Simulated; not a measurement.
# The vacancy V_Mg in MgH2 (P4_2/mnm) at charge 0, part 2 of 2

Wanted: the geometry of V_Mg at charge 0 in MgH2 (P4_2/mnm), and the states that it brings. We take a cell of 72 host atoms with 1 Mg taken out.

Plane-wave PAW DFT, PBEsol; relaxation and single points of a defect supercell.

So far: The starting structure; Relaxing the atoms, PBEsol.

## 2. Relaxing the atoms, PBEsol (continued)

Level of this step: plane-wave PAW DFT, PBEsol; relaxation of all atoms of a defect supercell.

Relaxation path:

```csv
step,energy less that of the first step (eV),largest force component (eV/Å)
1,0.0000,0.8344
2,-0.3610,0.3755
3,-0.4992,0.1099
4,-0.5337,0.1071
5,-0.5729,0.1086
6,-0.6633,0.1310
7,-0.8195,0.3357
8,-1.2082,0.6196
9,-1.8723,0.6134
10,-1.2996,4.6693
11,-2.0757,0.1737
12,-2.0650,0.5078
13,-2.1155,0.0360
14,-2.1276,0.0314
15,-2.1373,0.0270
16,-2.1393,0.0133
17,-2.1393,0.0133
```

Relaxation steps 10, 12 were tried and not accepted.

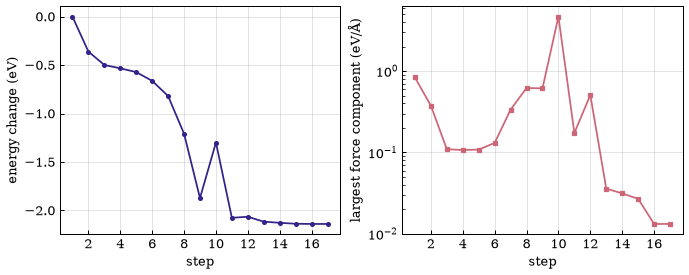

Energy and largest force along the relaxation.

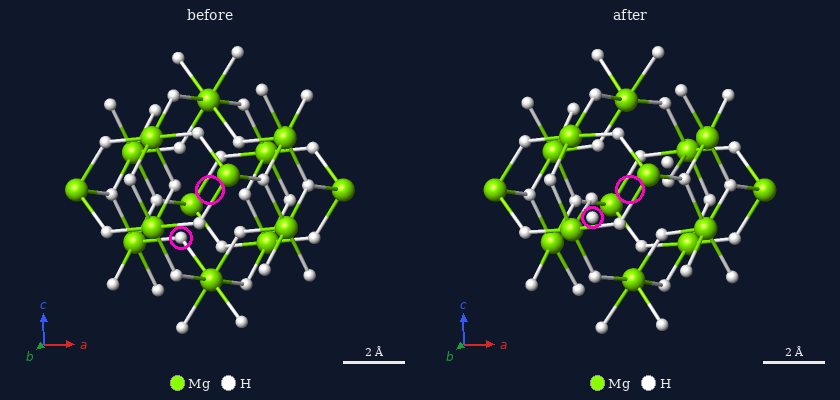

Before and after: the atoms that start within 5 Å of the centre. H28, which moves most, is ringed if it is among them. A ring with no atom in it marks the empty centre.

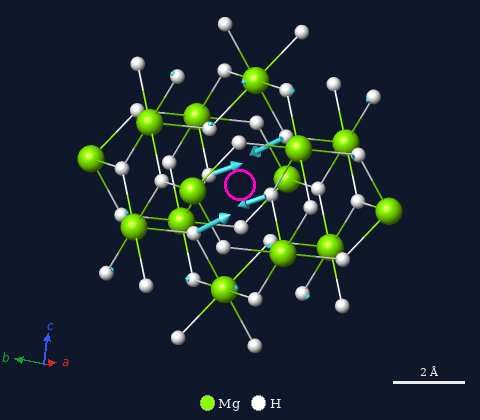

Displacements in the relaxation from the typed sites near the centre, exaggerated, the mean shift taken out; the longest in the cell stands for 1.14 Å. A ring marks the centre wherever it is empty.

The atoms that moved most (Å, from the sites as typed, ahead of the random displacement, the mean shift of all atoms taken out):

```csv
atom,dx,dy,dz,length
H28,-0.388,-0.897,0.588,1.141
H54,0.388,0.896,-0.586,1.139
H70,0.009,-0.688,0.366,0.779
H15,-0.008,0.686,-0.364,0.777
Mg56,-0.063,0.081,-0.023,0.106
Mg62,0.063,-0.081,0.024,0.105
H3,0.067,-0.060,-0.003,0.090
H65,-0.067,0.060,0.002,0.090
```

The largest force component ends at 0.0133 eV/Å, within the tolerance of 0.02 eV/Å. The energy fell by 2.14 eV, counted from the randomly displaced start.

The atoms nearest to the centre after the run:

```csv
atom,distance (Å)
H54,1.560
H28,1.564
H70,1.572
H15,1.573
H34,2.005
H48,2.019
Mg56,2.979
Mg62,2.993
```

Among the atoms that came to bonding distance: H70–H54 0.86 Å (from 2.74); H15–H28 0.86 Å (from 2.74).

## 3. Levels and charges at this geometry

Defect states can disperse in a cell of this size, so the energy is taken again at a 2×2×2 shifted mesh, on the relaxed structure. This run also reports how far each state near the gap is spread, and the spin density at the nuclei.

The sampling is now a 2×2×2 shifted mesh.

The input, q0_M2.point/input.yaml:

```yaml
crystal:
  checkpoint: "../q0_M2.relax.run"
  host: checkpoint
basis:
  ecutwfc: 420
  xc_grid: 2
hamiltonian:
  xc: pbesol
kpoints:
  mp_grid: { grid: [2, 2, 2], shift: [0.5, 0.5, 0.5] }
magnetization:
  spin_polarized: true
  initial_magnetization: 2
  spin_locking: { lock_magnetization: hard }
scf:
  occupations: { method: fermi_dirac, width: 0.01 }
  max_iter: 80
output:
  forces: true
  eigenvalues: true
  charged_corrections:
    epsilon: [4.16, 4.16, 4.21]
    static_epsilon: [11.89, 11.89, 8.5]
    defect_position: [0.5, 0.5, 0.666667]
  eigenstates: { localisation: true }
  populations: true
  efg: {}
  band_densities: [{ bands: [v1, v1] }, { bands: [c1, c1] }]
  write_density: true
  write_potential: true
  volumetric_format: npy
checkpoint:
  read: "../q0_M2.relax.run"
  write: "../q0_M2.point.run"
  compress: false
  write_wavefunctions: false
  write_every: 100000
```

Started as:

```console
$ dft run input.yaml --threads 4 --pin off --max-ram 7536MiB --backend cpu --events-out ev --progress --plain --runs-dir out
```

Numbers of over 12 decimals in the logs are rounded to 6 here.

The program printed:

```text
[...]
crystal.checkpoint: the structure is that of <dir>, a `relax` run, at its step 17: its result, under pbesol at a charge of 0 e; 71 atoms read, 0 with a starting moment; crystal.structure_sha256 for this input is
[...]
Crystal: 71 atoms, lattice volume = 723.489 Å³
Basis set: ecut = 420 eV, 14111 PW (Γ), exchange–correlation on 120×120×128 points (8 copies of the dense FFT grid, shifted against one another)
Bands: 211, of which v1, the nominal top of the filled ones, is band 139 counted from 1 (138 counted from 0)
Symmetry: 1 space group operations
[...]
k-points: 4 of 8 (time reversal used)
[...]
Starting moments: Σ|m| = 2 μB on 71 of 71 sites; this step starts from the density that it was given
[...]
SCF iter   6: F=-44736.536212 eV  HF=-44736.536212 eV  |F-HF|=2.91e-10  |Δ(HF+E_count)|=   8.66e-9  Δρ=1.47e-7 (↑1.47e-7 ↓1.46e-7)  dr2=4.54e-10  dr2_m=4.63e-11  M=2.000 μB ∫|m|=2.058 μB  ethr=1.97e-12  ⟨swp⟩=6.4  Hψ=6956  notcnv=0
SCF 1 converged in 6 iterations: F = -44736.536212 eV  dr2 = 4.54e-10
[...]
SCF converged after 6 iterations
Stability checked in part: among states of this total moment the steps that led to this state did not find it unstable. No probe was made; neither looks for a lower state of another moment (fixed_total_moment; see scf.lower_state_search)
Magnetization: 2.0000 μB (140.0000 up, 138.0000 down)
Absolute magnetization: 2.0574 μB (∫|ρ↑−ρ↓|, with the PAW one-centre terms)
[...]
Per-site moments (μB) at R_I (Å): [(0.00115752, 0.794646), (0.00100086, 0.791638), (0.00637596, 0.794744), [... 68 left out ...]
Free energy (F): -44736.536212 eV
[...]
Internal energy: -44736.536212 eV  (E = F + TS)
E sigma→0 (E₀):  -44736.536212 eV
Fermi energy:    4.472296 (↑ 4.826812, ↓ 3.202885) eV
[...]
--- Forces (eV/Å), atoms counted from 1 ---
  atom   1  Mg    -0.00098262    -0.00000013    -0.00164249
  atom   2  Mg     0.00354357     0.00717393     0.00320285
  [... 12 atoms left out ...]
  atom  15  H     -0.01283252     0.00506716    -0.00249537
  [... 12 atoms left out ...]
  atom  28  H      0.00067981    -0.00458828     0.00752923
  [... 4 atoms left out ...]
  atom  33  H      0.00449142    -0.00290077    -0.00527491
  atom  34  H      0.00405088    -0.00110132     0.00692245
  [... 13 atoms left out ...]
  atom  48  H     -0.00420608     0.00052728    -0.00759231
  [... 4 atoms left out ...]
  atom  53  H     -0.00416534     0.00265654     0.00541880
  atom  54  H     -0.00082948     0.00131177    -0.00620411
  [... 1 atom left out ...]
  atom  56  Mg     0.00626022    -0.00494748    -0.00180881
  [... 5 atoms left out ...]
  atom  62  Mg    -0.00632788     0.00546123     0.00116666
  [... 7 atoms left out ...]
  atom  70  H      0.01296422    -0.00307054    -0.00132638
  [... 1 atom left out ...]
  max |Σ_I F_I| component: 9.95e-8 eV/Å
--- PAW observables at the nuclei: V_zz in 10²¹ V/m², potentials from the cell's mean, atoms counted from 1 ---
  [... 28 lines on atoms farther from the defect left out ...]
  atom  15  H  V_zz =    +1.599487   η = 0.1603   by run symmetry: allowed
            electrostatic potential = -36.442754 V   contact ρ = 2.744771 e/Å³   contact ρ_s (e/Å³): all electrons +0.122911, valence +0.123132
  [... 24 lines on atoms farther from the defect left out ...]
  atom  28  H  V_zz =    +1.562526   η = 0.0690   by run symmetry: allowed
[...]
atom  33  H  V_zz =    -0.543820   η = 0.6422   by run symmetry: allowed
[...]
atom  34  H  V_zz =    +0.762764   η = 0.2783   by run symmetry: allowed
[...]
atom  48  H  V_zz =    +0.762203   η = 0.2787   by run symmetry: allowed
[...]
atom  53  H  V_zz =    -0.543620   η = 0.6427   by run symmetry: allowed
[...]
atom  54  H  V_zz =    +1.564176   η = 0.0692   by run symmetry: allowed
[...]
atom  56  Mg V_zz =    +1.515704   η = 0.9904   by run symmetry: allowed
[...]
atom  62  Mg V_zz =    +1.514959   η = 0.9904   by run symmetry: allowed
[...]
atom  70  H  V_zz =    +1.599429   η = 0.1609   by run symmetry: allowed
[...]
--- Band table (eV; the first three rows and the last of 8) ---
[...]
[... further k-points left out ...]
--- Löwdin populations: 71 sites ---
  site symbol       q [e]    m [muB]
     0     Mg      8.5647     0.0038
     1     Mg      8.5625     0.0033
  [... 12 atoms left out ...]
    14      H      1.1705     0.1584
  [... 12 atoms left out ...]
    27      H      1.1402     0.1825
  [... 4 atoms left out ...]
    32      H      1.6681     0.0080
    33      H      1.6411     0.0063
  [... 13 atoms left out ...]
    47      H      1.6410     0.0063
  [... 4 atoms left out ...]
    52      H      1.6680     0.0080
    53      H      1.1407     0.1827
  [... 1 atom left out ...]
    55     Mg      8.6322     0.0766
  [... 5 atoms left out ...]
    61     Mg      8.6324     0.0769
  [... 7 atoms left out ...]
    69      H      1.1703     0.1585
  [... 1 atom left out ...]
  spilling = 0.008802 (of n_electrons = 278.000000)
--- Band densities, each state counted as filled ---
  window                                       electrons  max residual (eV)  cut levels
  bands: [v1, v1]                    1.000000 + 1.000000             1.9e-4           0
  bands: [c1, c1]                    1.000000 + 1.000000             1.3e-4           0
```

The job ended after 98 s (4 threads of Arm Neoverse V1, shared host; peak memory 3.1 GiB; 6 min of CPU time).

In the SCF lines HF is the Harris–Foulkes energy and dr2 the Hartree energy of the density residual, in eV; the loop may stop once dr2 is under the threshold and the program's other checks hold. Hψ counts applications of the Hamiltonian.

Under PBEsol at a 2×2×2 shifted mesh the largest force component on this structure is 0.02 eV/Å.

From eigenstates.tsv, first k-point; energies on the run's zero. The participation number counts the atoms that a state is spread over, of 71; bands count from 0.

```csv
spin,band,energy (eV),occupation,participation,largest share on,share
down,132,1.257,1.00,34.3,H59,0.07
down,133,1.376,1.00,31.4,H17,0.08
down,134,1.391,1.00,30.0,H60,0.07
down,135,1.451,1.00,20.7,H42,0.12
down,136,1.694,1.00,16.8,H48,0.15
down,137,1.815,1.00,23.9,H34,0.12
down,138,4.644,0.00,25.2,H54,0.09
down,139,5.138,0.00,27.9,H28,0.08
down,140,5.586,0.00,65.6,H17,0.02
down,141,6.051,0.00,60.1,Mg13,0.03
down,142,6.205,0.00,61.4,Mg14,0.03
up,134,1.375,1.00,26.1,H60,0.08
up,135,1.435,1.00,20.4,H42,0.12
up,136,1.671,1.00,16.8,H48,0.15
up,137,1.790,1.00,24.7,H34,0.11
up,138,3.813,1.00,21.2,H54,0.10
up,139,4.303,1.00,21.1,H28,0.10
up,140,5.488,0.00,65.1,Mg61,0.03
up,141,5.673,0.00,46.7,Mg13,0.04
up,142,5.966,0.00,53.4,Mg14,0.04
up,143,6.183,0.00,43.0,Mg38,0.05
up,144,6.273,0.00,61.8,Mg2,0.03
```

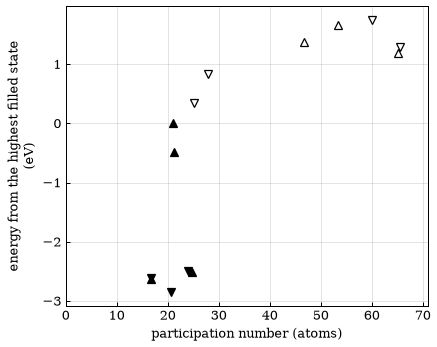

States next to the filling edge at the first k-point: energy against spread. Filled marks are occupied, open marks empty; triangles up and down are the spins.

Under PBEsol at the first k-point of a 2×2×2 shifted mesh, the highest filled state is spin up, spread over 21 of 71 atoms, and the lowest empty one, 0.34 eV above it, is spin down, spread over 25 of 71 atoms.

Valence electrons by atom (Löwdin), nearest atoms first, with the excess over far atoms of the same element, which can also hold differences between inequivalent host sites (the log counts sites from 0):

```csv
atom,distance from the centre (Å),electrons,excess
H54,1.56,1.141,-0.535
H28,1.56,1.140,-0.536
H70,1.57,1.170,-0.505
H15,1.57,1.171,-0.505
H34,2.01,1.641,-0.035
H48,2.02,1.641,-0.035
Mg56,2.98,8.632,0.065
Mg62,2.99,8.632,0.065
```

The atoms' spheres hold 0.30 of the 2 μB, none over 0.02 μB.

Contact couplings A = (2/3) μ0 ge μB gN μN ρs / (2S h), for each element's most abundant magnetic isotope:

```csv
atom,isotope,distance from the centre (Å),contact spin density (e/Å³),A (MHz)
H54,1H,1.56,0.155,51.2
H28,1H,1.56,0.154,51.1
H15,1H,1.57,0.123,40.7
H70,1H,1.57,0.123,40.7
Mg62,25Mg,2.99,0.677,-13.7
Mg56,25Mg,2.98,0.675,-13.7
Mg25,25Mg,3.54,0.663,-13.4
Mg49,25Mg,3.53,0.661,-13.4
Mg67,25Mg,3.55,0.562,-11.4
Mg7,25Mg,3.55,0.557,-11.3
```

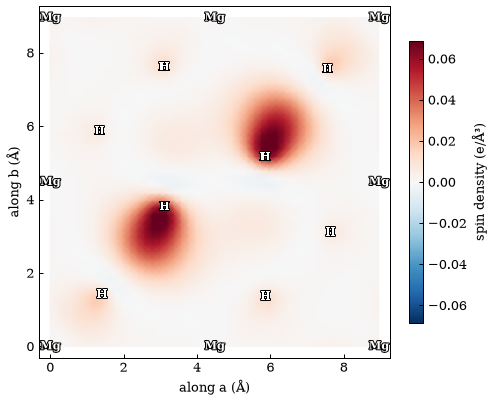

Spin density in the ab plane at fractional z = 0.667, through the centre, with atoms of Mg and H within 0.45 Å of it.

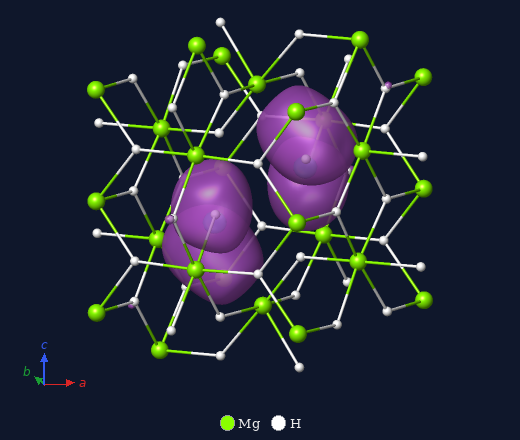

Surfaces of spin density = ±0.017 e/Å³, which hold about 50 % of the integral of its size. The two colours are the two signs. Atoms within 5.5 Å of the centre are drawn.

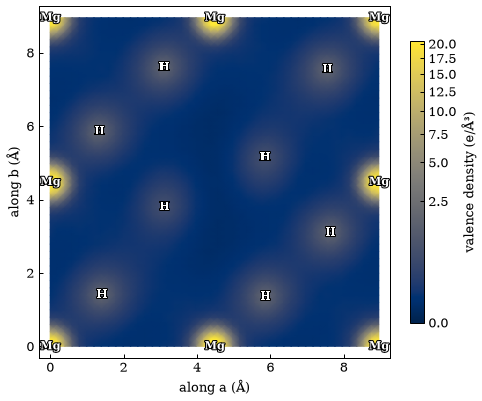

Valence density in the ab plane at fractional z = 0.667, through the centre, with atoms of Mg and H within 0.45 Å of it. It is the smooth field of the valence electrons, not physical close to the nuclei. The colour scale is stretched toward low values.

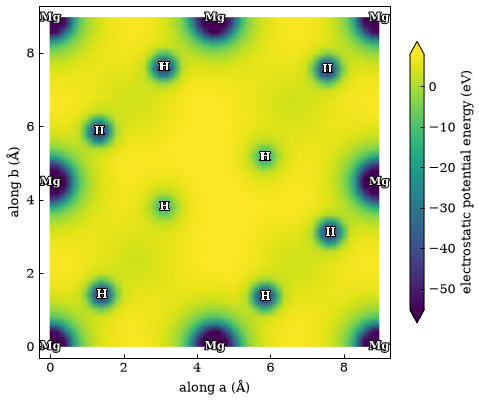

Electrostatic potential energy in the ab plane at fractional z = 0.667, through the centre, with atoms of Mg and H within 0.45 Å of it. With pseudopotentials it is smooth inside the atoms' cores, unlike the true potential.

From the caveats of place-levels on the PBEsol run of this state at a 2×2×2 shifted mesh, each cut to its opening words:

- charge 0 (2 μB): its displacements don't fall off away from the defect: farther atoms stand 0.025 Å off the host's places

## 4. What came out

```
charge                                                                 : 0
total moment                                                           : 2.00 μB, locked in the input
energy over the lowest state of this charge, uncorrected               : 2.01 eV
energy gained in the first finished relaxation of this state as set up : 2.14 eV, from the randomly displaced start
largest displacement from the ideal sites                              : 1.14 Å
atoms nearest to the centre                                            : H 1.56, H 1.56, H 1.57, H 1.57, H 2.01, H 2.02 Å
highest filled state at the first k-point                              : spin up, spread over 21 of 71 atoms
lowest empty state at the first k-point                                : 0.34 eV above it, spin down, spread over 25 of 71 atoms
largest contact hyperfine coupling                                     : 51 MHz (1H, H54)
```

**Reading.** At charge 0 the cell relaxes by 2.14 eV from its start (a figure that depends in part on that start) in its first finished relaxation; after the last one (PBEsol) atoms stand up to 1.14 Å from the ideal sites; at the first k-point the highest filled state is spread over 21 of 71 atoms and the lowest empty one lies 0.34 eV above it. place-levels (PBEsol) holds charge 0 at 0 μB (lowest) and 2 μB (2.01 eV over the lowest), and puts (+1/0) at 0.73 eV and (0/−1) at 4.00 eV (no change of the lowest state) above the valence top, with a gap of 3.47 eV. Another run of this charge, with another spin or start, lies 2.01 eV lower under PBEsol at a 2×2×2 shifted mesh, so this is not the ground state. The energy fell by 2.139 eV from the randomly displaced start; against the sites as typed, H28 ends farthest off, by 1.14 Å, once the mean shift is taken out. Limits: the images are only 9.0 Å apart; PBEsol makes the gap too small and tends to spread out bound carriers.

[Logs are printed without paths, hosts, clocks, repeated set-up lines and the standing remarks that a program may print on its own settings, such as how far it seeks lower states.]

[Hosts, paths, dates, database ids (printed as entryN), source tags and the programs' standing remarks are cut or masked in the printed files.]

[A defect's name tells the site on which it was built; relaxed atoms can leave that site.]

[For some hosts the program warned that the k-mesh of the response run may be too coarse for force constants and the static dielectric constant; such warnings are not shown here.]
